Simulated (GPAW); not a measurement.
Consider NaYS2 (R-3m).

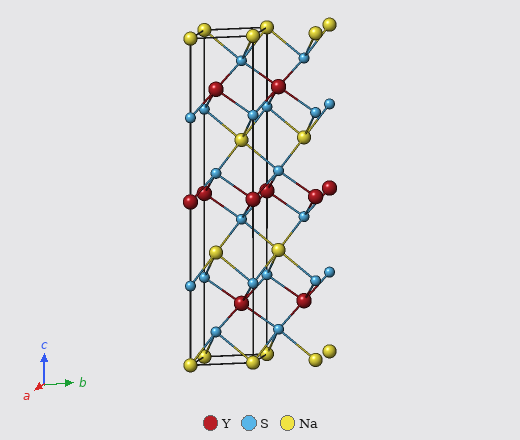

The structure (yttrium red, sulfur blue, sodium yellow). Bonds to atoms that aren't drawn are left out. 1×2×1 conventional cells are drawn. Some periodic images of atoms are drawn too.

```cif
data_structure
_symmetry_space_group_name_H-M 'P 1'
_symmetry_Int_Tables_number 1
_cell_length_a 7.0060
_cell_length_b 7.0060
_cell_length_c 7.0060
_cell_angle_alpha 32.836
_cell_angle_beta 32.836
_cell_angle_gamma 32.836
_cell_volume 89.95
loop_
_atom_site_label
_atom_site_type_symbol
_atom_site_fract_x
_atom_site_fract_y
_atom_site_fract_z
_atom_site_occupancy
Y1 Y 0.50000 0.50000 0.50000 1
S2 S 0.75740 0.75740 0.75740 1
S3 S 0.24260 0.24260 0.24260 1
Na4 Na 0.00000 0.00000 0.00000 1
```

Absorber: atom 2, with 3 Y at 2.74 Å and 3 Na at 2.91 Å (distorted octahedral, site symmetry 3m). Method: GPAW, LDA, full core hole (charged cell), 12-atom cell with 6.9 Å between holes, 3×3×3 k points, dipole transitions, Gaussian full width 0.9 eV up to 4 eV, rising linearly to 3.5 eV at 25 eV.

What does the S K edge look like?

Main maxima up to 24 eV above the zero (height): 1.1 eV (0.70), 3.5 eV (1.60), 6.0 eV (1.77), 11.9 eV (0.96), 15.2 eV (1.03) and 20.3 eV (0.92). A K edge sees empty p states; the first features are S p mixed into the empty d states of the Y neighbours, and the broad ones above probably into the cations' higher empty bands. The total-energy difference plus the lowest empty eigenvalue puts the zero at 2473.85 eV. One term is added: -16.82 eV, since the hole is spin-paired here and a spin-polarised one costs that much less in the free atom (computed apart). The photon energy is then 2457.03 eV. The functional and the charged cell's background leave an error in such absolute values: in the free atom LDA prices this hole 9.1 eV below PBE (computed apart), and PBE is itself good to a few eV.

The S K spectrum (energy from the lowest empty level; intensity scaled to a mean of 1 over the first 20 eV; polarised curves are means over the symmetry-equivalent atoms):

```tsv
E (eV)	isotropic	ε ⊥ c	ε ∥ c
-2.0	0.00	0.00	0.00
-0.5	0.04	0.02	0.08
1.0	0.69	0.66	0.74
2.5	1.02	1.18	0.71
4.0	1.34	1.22	1.60
5.5	1.72	1.56	2.02
7.0	1.42	1.59	1.06
8.5	0.88	0.97	0.70
10.0	0.71	0.65	0.82
11.5	0.93	0.90	0.99
13.0	0.85	0.74	1.08
14.5	0.99	0.96	1.03
16.0	0.95	1.01	0.83
17.5	0.72	0.75	0.67
19.0	0.83	0.83	0.83
20.5	0.92	0.92	0.92
22.0	0.83	0.84	0.82
23.5	0.85	0.85	0.85
25.0	1.05	1.03	1.08
26.5	1.21	1.24	1.16
28.0	1.14	1.22	0.99
29.5	0.91	0.97	0.80
31.0	0.77	0.78	0.76
```

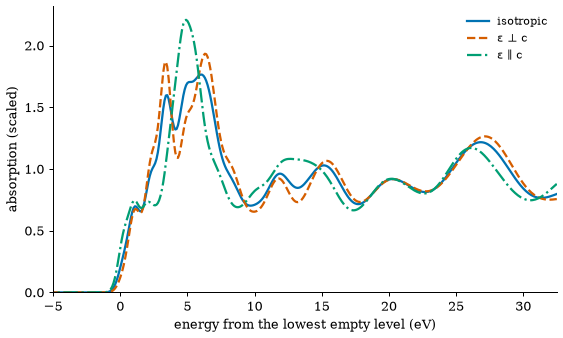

The S K edge.

The mesh is coarse (0.37 Å⁻¹ between points), so small maxima may be mesh ripples. The structure is a published determination, not relaxed.

Measured cost of the runs behind these results (GPAW, LDA, NaYS2, cutoff 500 eV), all on 4 MPI ranks of Intel Xeon 6975P-C (Granite Rapids), shared host:

| run | atoms | k-mesh | spectrum's k-mesh | empty bands | core hole | wall time |
| --- | --- | --- | --- | --- | --- | --- |
| SCF | 4 | 7×7×7 | – | – | – | 41 s |
| core-level spectrum | 12 | 2×2×2 | 3×3×3 | 178 | FCH | 2.1 min |

[Banner, clock and machine lines of the logs are left out without a mark of their own.]

[Logs are printed without paths, hosts, clocks, repeated set-up lines and the standing remarks that a program may print on its own settings, such as how far it seeks lower states.]

[Hosts, paths, dates, database ids (printed as entryN), source tags and the programs' standing remarks are cut or masked in the printed files.]

[Lists of maxima count a maximum above −3 eV only where it reaches 4 % of the highest in the window and stands out from its surroundings by 2 % of it (1.5 % where it reaches 55 %); shoulders and weaker maxima are passed over, and of the rest the first, up to two pre-edge ones and the few strongest are named.]
